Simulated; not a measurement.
**AsHBr (quartet): geometry optimisation**

Aim: relax a generated start of AsHBr (quartet) and see which bonds hold.

Program: an electronic-structure code, Gaussian basis. Level of theory: UKS PBE0/def2-TZVP. These are calculated values, not measurements.

### Step 1. The starting structure

3 atoms, charge 0, spin multiplicity 4.

Atoms are counted from 1 here; the program's logs count them from 0.

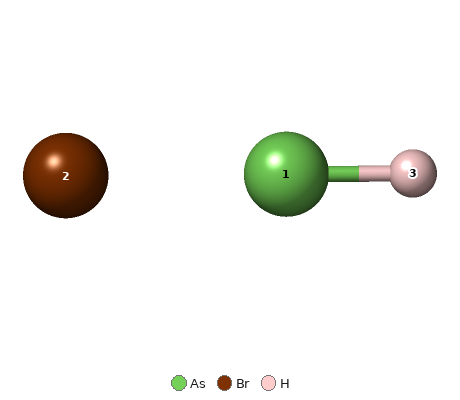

Start geometry, drawn with arsenic green, bromine brown, hydrogen pink; atoms are numbered from 1 in the order of the file.

The start was built by rule and, where that kept it together, relaxed with GFN2-xTB. Sticks and bond lists go by distance. No spin-orbit coupling is included. 

### Step 2. The run

in.yaml

```yaml
crystal:
  periodic: [false, false, false]
  atoms:
    - {symbol: As, position_ang: [0.000000, 0.000000, -0.391126]}
    - {symbol: Br, position_ang: [0.000000, 0.000000, 2.356453]}
    - {symbol: H, position_ang: [0.000000, 0.000000, -1.965327]}
basis:
  gaussian: {orbitals: def2-TZVP}
magnetization: {spin_polarized: true, initial_magnetization: 3}
hamiltonian: {xc: pbe0}
relax: {f_tol: 0.004, max_steps: 80}
```

The run is started by

```bash
dft run in.yaml --threads 1 --pin off --events-out ev --progress --plain --max-ram 2176MiB
```

Standard output (excerpt; [...] marks lines left out):

```text
Functional definition: PBE0
  name "PBE0"
  cite "Adamo & Barone, J. Chem. Phys. 110, 6158 (1999) doi:10.1063/1.478522"
  cite "Perdew, Burke & Ernzerhof, Phys. Rev. Lett. 77, 3865 (1996) doi:10.1103/PhysRevLett.77.3865"
  parent pbe
[...]
732 factors; integrals over basis functions are off by at most 2.3e-4 eV
[...]
mean field -130886.10059379 eV, -4809.9754790362 hartree, gradient 1.3e-5 eV, S^2 3.758581; 1 other end points of the search recorded, 0 dependent functions left out
[...]
reference -130886.10061771 eV, -4809.9754799156 hartree; 36, 33 occupied and 66, 69 virtual orbitals, 732 factors
relax step   1: F+E_penalty+E_count = -130886.10059379 eV  Δ(F+E_penalty+E_count) = +0.000e0 eV  max|allowed force component| = 5.879e-1 eV/Å  Δτ_max = 0.0000 Å  (40 SCF iters, accepted)
[...]
relax step   6: F+E_penalty+E_count = -130886.19237430 eV  Δ(F+E_penalty+E_count) = -1.497e-5 eV  max|allowed force component| = 1.038e-2 eV/Å  Δτ_max = 0.0017 Å  (30 SCF iters, accepted)
[...]
relax step   7: F+E_penalty+E_count = -130886.19237917 eV  Δ(F+E_penalty+E_count) = -4.868e-6 eV  max|allowed force component| = 7.579e-5 eV/Å  Δτ_max = 0.0005 Å  (25 SCF iters, accepted)
732 factors; integrals over basis functions are off by at most 3.9e-4 eV
mean field -130886.19237917 eV, -4809.9788520869 hartree, gradient 6.1e-5 eV, S^2 3.757950; 1 other end points of the search recorded, 0 dependent functions left out
[...]
reference -130886.19240317 eV, -4809.9788529688 hartree; 36, 33 occupied and 66, 69 virtual orbitals, 732 factors
Total energy: -130886.19240317 eV, -4809.9788529688 hartree
Atom 0 at    -0.000000    -0.000000    -0.308701 Å, force     0.000000    -0.000000     0.000018 eV/Å
Atom 1 at     0.000000     0.000000     2.195110 Å, force    -0.000000     0.000000    -0.000076 eV/Å
Atom 2 at     0.000000     0.000000    -1.886409 Å, force    -0.000000     0.000000     0.000058 eV/Å
Dipole moment:     0.000000    -0.000000    -0.415676 e Å
```

Run time: 47 s. Hardware: 1 thread of Arm Neoverse V2, shared host; peak memory 0.25 GiB.

Step by step: (the energy doesn't fall at every step)

```csv
step,energy from step 1 (eV),largest force component (eV/Å)
1,0.0000,0.5879
2,-0.0492,0.5001
3,-0.0178,1.0844
4,-0.0870,0.2464
5,-0.0918,0.0219
6,-0.0918,0.0104
7,-0.0918,0.0001
```

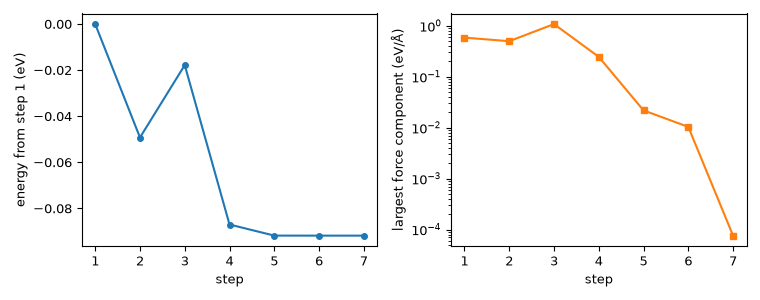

Energy and force, step by step.

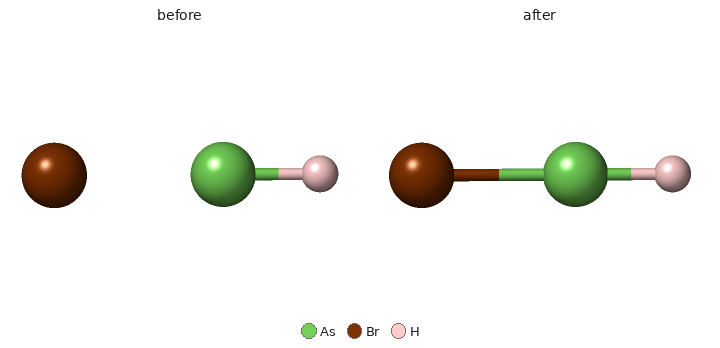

The geometry before (left) and after (right).

Close pairs (by a distance rule), those that changed most:

```csv
bond,before (Å),after (Å),change (Å)
As1–Br2,2.748,2.504,-0.244
As1–H3,1.574,1.578,+0.004
```

Mulliken charges at the end point, from the report:

```csv
atom,value (e)
As1,0.11
Br2,-0.21
H3,0.10
```

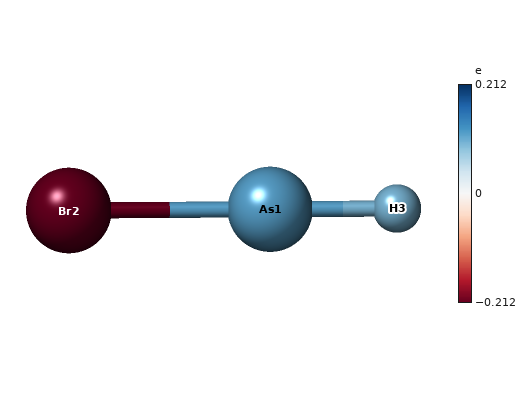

Mulliken charges at the end point, from the report, as colours on the atoms.

At the end: Bond lengths: As1–Br2 2.504 Å, As1–H3 1.578 Å. Angles: Br2–As1–H3 180.0°.

### Step 3. Outcome

| quantity | value |
| --- | --- |
| steps | 7 |
| energy gained | 0.092 eV |
| shift from the start (rms) | 0.114 Å |
| total energy | -130886.1924 eV |
| dipole moment | 2.00 D |
| ⟨S²⟩ | 3.758 |

What this shows: By distance, As1–Br2 formed. As1–Br2 went from 2.748 to 2.504 Å. No vibrations were run, so this is a stationary point, not a proven minimum, and this spin need not be the ground state's.
